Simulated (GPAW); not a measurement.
# Na2S (Fm-3m): changed settings of a GW run in GPAW

What do changed inputs do to GW on Na2S (Fm-3m)?

Method: PBE and many-body steps on it, plane waves, in GPAW 26.7.0.

The database entry behind the starting cell differs from later determinations by our own check (about 0.15 % long), so it need not match the best structure at ambient conditions.

### Step 1. The structure

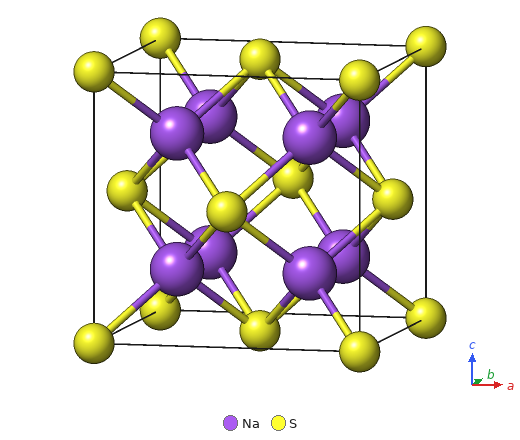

The starting structure, seen slightly off an axis (sodium purple, sulfur yellow). This picture shows the conventional cell, with its axes. Some periodic images of atoms are drawn too.

Structure file:

```xyz
3
Lattice="0.0000 3.2735 3.2735 3.2735 0.0000 3.2735 3.2735 3.2735 0.0000" Properties=species:S:1:pos:R:3 pbc="T T T"
Na    1.6367    1.6367    1.6367
Na    4.9102    4.9102    4.9102
S     0.0000    0.0000    0.0000
```

The cell and positions come from the Crystallography Open Database and are kept as given unless a step says otherwise.

### Step 2. Base

This step: GPAW 26.7.0; G0W0 on PBE, plane waves, PAW.

G0W0 replaces the xc potential by the self-energy, built once from these orbitals. Only a window of levels is corrected, while the sums run over the empty bands that the input names.

Contents of run.py:

```python
import json
import numpy as np
from gpaw.mpi import world
from gpaw.response.g0w0 import G0W0

gw = G0W0('full.gpw',
    filename='gw',
    kpts=[0],
    bands=(8, 12),
    ecut=48,
    nbands=52,
    integrate_gamma='WS',
    ppa=True)
gw.calculate()
res = {mode: {k: v for k, v in r.items() if k != 'sigma_eskwn'}
       for mode, r in gw.all_results.items()}

if world.rank == 0:
    with open('result.json', 'w') as f:
        json.dump(res, f, default=lambda x: x.tolist())
```

On the command line:

```bash
> mpirun -n 4 gpaw python run.py
```

Numbers of over 12 decimals in the logs are rounded to 6 here.

What it wrote:

```text
Using integrator: PointIntegrator
FrequencyGridDescriptor(from 0.000+0.000j to 0.000+27.211j eV, 2 points)
Nonperiodic BCs:  [False False False]
Using integrator: PointIntegrator
FrequencyGridDescriptor(from 0.000+0.000j to 0.000+27.211j eV, 2 points)
Nonperiodic BCs:  [False False False]
  ___  _ _ _
 |   || | | |
 | | || | | |
 |__ ||_____|
 |___|

BZ k-points: Symmetries present (total): 48

  [... matrices ...]
64 k-points: 4 x 4 x 4 Monkhorst-Pack grid + [1/8,1/8,1/8]
8 k-points in the irreducible part of the Brillouin zone
       k-points in crystal coordinates                weights
   0:     0.00000000    0.00000000    0.00000000          1/64
   1:     0.25000000    0.25000000    0.00000000          6/64
   2:     0.25000000    0.25000000    0.25000000          8/64
   3:     0.50000000    0.25000000   -0.25000000          6/64
   4:     0.50000000    0.25000000    0.25000000         12/64
   5:     0.50000000    0.50000000    0.00000000          3/64
   6:     0.50000000    0.50000000    0.25000000         24/64
   7:     0.50000000    0.50000000    0.50000000          4/64

Distributing spins, k-points and bands (1 x 1 x 4) over 4 processes
Number of blocks: 1

Quasi particle states:
k-points (IBZ indices): [0]
Band range: (8, 12)
  [... matrices ...]
Computational parameters:
Plane wave cut-off: 48 eV
Number of bands: 52
Coulomb cutoff: None
Broadening: 0.1 eV

fxc modes: GW
Kernel: RPA
Using Godby-Needs plasmon-pole approximation:
  Fitting energy: i*E0, E0 = 1.000 Hartree
Summing all q:

Calculating screened Coulomb potential
No Coulomb truncation
FrequencyGridDescriptor(from 0.000+0.000j to 0.000+27.211j eV, 2 points)
Removing empty qpoint cache files...

Calculating chi0 body with:
    Ground state adapter containing:
    Number of spins: 1
    Number of kpoints: 64
    Number of irreducible kpoints: 8
    Number of completely occupied states: 10
    Number of partially occupied states: 10
    Occupied states memory: 2.109375 M / cpu

    Linear response parametrization:
    q_c: [0.0, 0.0, 0.0]
    Number of frequency points: 2
    Planewave cutoff: 48.0
    Number of bands: 52
    Number of planewaves: 59
    Broadening (eta): 1e-06
    comm.size: 4
    kncomm.size: 4
    blockcomm.size: 1

    Memory estimate of potentially large arrays:
        chi0_wGG: 0.106232 M / cpu
Integrating chi0 body.

Symmetries of q_c:
    Direct symmetries (Uq -> q): 48
    Indirect symmetries (TUq -> q): 0
In total 48 allowed symmetries.

  [... matrices ...]
8 groups of equivalent kpoints. 87.5% reduction.

Integral kind: response function
Integrating chi0 head and wings.

Symmetries of q_c:
    Direct symmetries (Uq -> q): 48
    Indirect symmetries (TUq -> q): 0
In total 48 allowed symmetries.

  [... matrices ...]
8 groups of equivalent kpoints. 87.5% reduction.

Integral kind: response function wings

Calculating chi0 body with:
    Ground state adapter containing:
    Number of spins: 1
    Number of kpoints: 64
    Number of irreducible kpoints: 8
    Number of completely occupied states: 10
    Number of partially occupied states: 10
    Occupied states memory: 2.109375 M / cpu

    Linear response parametrization:
[... the further q-points ...]

Results:
f:      Occupation numbers
eps:     KS-eigenvalues [eV]
vxc:     KS vxc [eV]
exx:     Exact exchange [eV]
sigma:   Self-energies [eV]
dsigma:  Self-energy derivatives
Z:       Renormalization factors
qp:      QP-energies [eV]

k-point 0 (0): (0.000, 0.000, 0.000)                GW
band       f     eps     vxc     exx   sigma  dsigma       Z      qp
                                                                   GW
   8   1.000   0.267 -13.995 -17.273   2.188  -0.277   0.783  -0.586
   9   1.000   0.267 -13.995 -17.273   2.188  -0.277   0.783  -0.586
  10   0.000   2.757  -8.303  -4.961  -2.695  -0.200   0.834   3.297
  11   0.000   7.994  -9.177  -4.697  -3.189  -0.210   0.826   9.060
```

Run time: 10 s. Hardware: 4 MPI ranks of Arm Neoverse V2, shared host; peak memory 1.2 GiB.

Numbers from this step:

```
G0W0 gap on the points computed              : 3.883 eV
least direct G0W0 gap on the computed points : 3.883 eV
Z at the valence top                         : 0.7831
Z at the conduction bottom                   : 0.8336
starting gap on the mesh                     : 2.490 eV
k of the valence top                         : 0, 0, 0
k of the conduction bottom                   : 0, 0, 0
```

The gap on the mesh goes from 2.49 eV to 3.88 eV, a correction of +1.39 eV.

### Step 3. Fit frequency of the plasmon pole

run.py, as its differences from that of step 2:

```diff
@@ -9,6 +9,7 @@
     bands=(8, 12),
-    ecut=48,
-    nbands=52,
+    ecut=64,
+    nbands=81,
     integrate_gamma='WS',
-    ppa=True)
+    ppa=True,
+    E0=5.0)
 gw.calculate()
```

On the command line:

```bash
> mpirun -n 4 gpaw python run.py
```

What it wrote:

```text
Using integrator: PointIntegrator
FrequencyGridDescriptor(from 0.000+0.000j to 0.000+5.000j eV, 2 points)
Nonperiodic BCs:  [False False False]
Using integrator: PointIntegrator
FrequencyGridDescriptor(from 0.000+0.000j to 0.000+5.000j eV, 2 points)
Nonperiodic BCs:  [False False False]
  ___  _ _ _
 |   || | | |
 | | || | | |
 |__ ||_____|
 |___|

BZ k-points: Symmetries present (total): 48

  [... matrices ...]
64 k-points: 4 x 4 x 4 Monkhorst-Pack grid + [1/8,1/8,1/8]
8 k-points in the irreducible part of the Brillouin zone
       k-points in crystal coordinates                weights
   0:     0.00000000    0.00000000    0.00000000          1/64
   1:     0.25000000    0.25000000    0.00000000          6/64
   2:     0.25000000    0.25000000    0.25000000          8/64
[...]
6:     0.50000000    0.50000000    0.25000000         24/64
   7:     0.50000000    0.50000000    0.50000000          4/64

Distributing spins, k-points and bands (1 x 1 x 4) over 4 processes
Number of blocks: 1

Quasi particle states:
k-points (IBZ indices): [0]
Band range: (8, 12)
  [... matrices ...]
Computational parameters:
Plane wave cut-off: 64 eV
Number of bands: 81
Coulomb cutoff: None
Broadening: 0.1 eV

fxc modes: GW
Kernel: RPA
Using Godby-Needs plasmon-pole approximation:
  Fitting energy: i*E0, E0 = 0.184 Hartree
Summing all q:

Calculating screened Coulomb potential
No Coulomb truncation
FrequencyGridDescriptor(from 0.000+0.000j to 0.000+5.000j eV, 2 points)
Removing empty qpoint cache files...

Calculating chi0 body with:
    Ground state adapter containing:
    Number of spins: 1
    Number of kpoints: 64
    Number of irreducible kpoints: 8
    Number of completely occupied states: 10
    Number of partially occupied states: 10
    Occupied states memory: 2.109375 M / cpu

    Linear response parametrization:
    q_c: [0.0, 0.0, 0.0]
    Number of frequency points: 2
    Planewave cutoff: 64.0
    Number of bands: 81
    Number of planewaves: 65
    Broadening (eta): 1e-06
    comm.size: 4
    kncomm.size: 4
    blockcomm.size: 1

    Memory estimate of potentially large arrays:
        chi0_wGG: 0.128937 M / cpu
Integrating chi0 body.

Symmetries of q_c:
    Direct symmetries (Uq -> q): 48
    Indirect symmetries (TUq -> q): 0
In total 48 allowed symmetries.

  [... matrices ...]
8 groups of equivalent kpoints. 87.5% reduction.

Integral kind: response function
Integrating chi0 head and wings.

Symmetries of q_c:
    Direct symmetries (Uq -> q): 48
    Indirect symmetries (TUq -> q): 0
In total 48 allowed symmetries.

  [... matrices ...]
8 groups of equivalent kpoints. 87.5% reduction.

Integral kind: response function wings

Calculating chi0 body with:
    Ground state adapter containing:
    Number of spins: 1
    Number of kpoints: 64
    Number of irreducible kpoints: 8
    Number of completely occupied states: 10
    Number of partially occupied states: 10
    Occupied states memory: 2.109375 M / cpu

    Linear response parametrization:
[... the further q-points ...]

Results:
f:      Occupation numbers
eps:     KS-eigenvalues [eV]
vxc:     KS vxc [eV]
exx:     Exact exchange [eV]
sigma:   Self-energies [eV]
dsigma:  Self-energy derivatives
Z:       Renormalization factors
qp:      QP-energies [eV]

k-point 0 (0): (0.000, 0.000, 0.000)                GW
band       f     eps     vxc     exx   sigma  dsigma       Z      qp
                                                                   GW
   8   1.000   0.267 -13.995 -17.273   2.134  -0.350   0.741  -0.580
   9   1.000   0.267 -13.995 -17.273   2.134  -0.350   0.741  -0.580
  10   0.000   2.757  -8.303  -4.961  -2.605  -0.249   0.801   3.348
  11   0.000   7.994  -9.177  -4.697  -3.249  -0.277   0.783   8.957
```

Elapsed: 16 s, on 4 MPI ranks; peak memory 1.1 GiB; 63 s of CPU time.

Numbers from this step:

```yaml
g0w0_gap_on_the_points_computed: 3.928 eV
least_direct_g0w0_gap_on_the_computed_points: 3.928 eV
z_at_the_valence_top: 0.7407
z_at_the_conduction_bottom: 0.8008
starting_gap_on_the_mesh: 2.490 eV
k_of_the_valence_top: 0, 0, 0
k_of_the_conduction_bottom: 0, 0, 0
```

Against G0W0 in GPAW (4×4×4 mesh, 52 bands, screening to 48 eV, Godby-Needs plasmon pole), the gap moves by +0.045 eV.

### Step 4. Response cutoff of 2 eV

run.py, as its differences from that of step 3:

```diff
@@ -9,7 +9,6 @@
     bands=(8, 12),
-    ecut=64,
-    nbands=81,
+    ecut=2,
+    nbands=30,
     integrate_gamma='WS',
-    ppa=True,
-    E0=5.0)
+    ppa=True)
 gw.calculate()
```

On the command line:

```bash
> mpirun -n 4 gpaw python run.py
```

What it wrote:

```text
Using integrator: PointIntegrator
FrequencyGridDescriptor(from 0.000+0.000j to 0.000+27.211j eV, 2 points)
Nonperiodic BCs:  [False False False]
Using integrator: PointIntegrator
FrequencyGridDescriptor(from 0.000+0.000j to 0.000+27.211j eV, 2 points)
Nonperiodic BCs:  [False False False]
  ___  _ _ _
 |   || | | |
 | | || | | |
 |__ ||_____|
 |___|

BZ k-points: Symmetries present (total): 48

  [... matrices ...]
64 k-points: 4 x 4 x 4 Monkhorst-Pack grid + [1/8,1/8,1/8]
8 k-points in the irreducible part of the Brillouin zone
       k-points in crystal coordinates                weights
   0:     0.00000000    0.00000000    0.00000000          1/64
   1:     0.25000000    0.25000000    0.00000000          6/64
   2:     0.25000000    0.25000000    0.25000000          8/64
[...]
6:     0.50000000    0.50000000    0.25000000         24/64
   7:     0.50000000    0.50000000    0.50000000          4/64

Distributing spins, k-points and bands (1 x 1 x 4) over 4 processes
Number of blocks: 1

Quasi particle states:
k-points (IBZ indices): [0]
Band range: (8, 12)
  [... matrices ...]
Computational parameters:
Plane wave cut-off: 2 eV
Number of bands: 30
Coulomb cutoff: None
Broadening: 0.1 eV

fxc modes: GW
Kernel: RPA
Using Godby-Needs plasmon-pole approximation:
  Fitting energy: i*E0, E0 = 1.000 Hartree
Summing all q:

Calculating screened Coulomb potential
No Coulomb truncation
FrequencyGridDescriptor(from 0.000+0.000j to 0.000+27.211j eV, 2 points)
Removing empty qpoint cache files...

Calculating chi0 body with:
    Ground state adapter containing:
    Number of spins: 1
    Number of kpoints: 64
    Number of irreducible kpoints: 8
    Number of completely occupied states: 10
    Number of partially occupied states: 10
    Occupied states memory: 2.109375 M / cpu

    Linear response parametrization:
    q_c: [0.0, 0.0, 0.0]
    Number of frequency points: 2
    Planewave cutoff: 2.0
    Number of bands: 30
    Number of planewaves: 1
    Broadening (eta): 1e-06
    comm.size: 4
    kncomm.size: 4
    blockcomm.size: 1

    Memory estimate of potentially large arrays:
        chi0_wGG: 3.0517578125e-05 M / cpu
Integrating chi0 body.

Symmetries of q_c:
    Direct symmetries (Uq -> q): 48
    Indirect symmetries (TUq -> q): 0
In total 48 allowed symmetries.

  [... matrices ...]
8 groups of equivalent kpoints. 87.5% reduction.

Integral kind: response function
Integrating chi0 head and wings.

Symmetries of q_c:
    Direct symmetries (Uq -> q): 48
    Indirect symmetries (TUq -> q): 0
In total 48 allowed symmetries.

  [... matrices ...]
8 groups of equivalent kpoints. 87.5% reduction.

Integral kind: response function wings

Calculating chi0 body with:
    Ground state adapter containing:
    Number of spins: 1
    Number of kpoints: 64
    Number of irreducible kpoints: 8
    Number of completely occupied states: 10
    Number of partially occupied states: 10
    Occupied states memory: 2.109375 M / cpu

    Linear response parametrization:
    q_c: [0.25, 0.25, 0.0]
    Number of frequency points: 2
    Planewave cutoff: 2.0
    Number of bands: 30
    Number of planewaves: 1
    Broadening (eta): 1e-06
    comm.size: 4
    kncomm.size: 4
    blockcomm.size: 1

    Memory estimate of potentially large arrays:
        chi0_wGG: 3.0517578125e-05 M / cpu
Integrating chi0 body.

Symmetries of q_c:
    Direct symmetries (Uq -> q): 8
    Indirect symmetries (TUq -> q): 0
In total 8 allowed symmetries.

  [... matrices ...]
18 groups of equivalent kpoints. 71.875% reduction.

Integral kind: response function

[... 2 further calls ...]

--- the script ended with ---
ValueError: zero-size array to reduction operation maximum which has no identity
```

Run time: 14 s. Hardware: 4 MPI ranks; peak memory 0.85 GiB.

The run stopped with an error after 14 s.

The program's words: ValueError: zero-size array to reduction operation maximum which has no identity

The fault put into this input: response cutoff of 2 eV.

### Step 5. Side by side

Times are wall times on 4 MPI ranks of Arm Neoverse V2, shared host, good to a factor of about two.

```
                              run   mesh  bands  screening cutoff (eV)  DFT gap (eV)  gap on the mesh (eV)  direct (eV)  time
                             base  4×4×4     52                     48         2.490                 3.883        3.883  10 s
fit frequency of the plasmon pole  4×4×4     81                     64         2.490                 3.928        3.928  16 s
```

### Step 6. Outcome

- base: 3.883 eV
- fit frequency of the plasmon pole: 3.928 eV
- known limits: not at the basis limit

In words: Fit frequency of the plasmon pole: +0.045 eV against base (keys changed: ecut_chi, nbands and E0; the shift is their joint effect). Bands and cutoff are finite, so the gap is not at the basis limit. The miss can reach some tenths of an eV and take either sign; the mesh is an error of its own. These stock PAW sets were not made for GW. In the G0W0 runs levels were corrected at 1 k point alone, so a gap called «on the mesh» is the least over those, and an edge elsewhere would be missed.

[Paths, hosts, dates, memory and timing lines, banners, echoed tables and standing remarks are left out of the program output.]

[Logs are printed without paths, hosts, clocks, repeated set-up lines and the standing remarks that a program may print on its own settings, such as how far it seeks lower states.]

[Runs of the session that timed out or met a known fault of the program may be left out.]

[Hosts, paths, dates, database ids (printed as entryN), source tags and the programs' standing remarks are cut or masked in the printed files.]
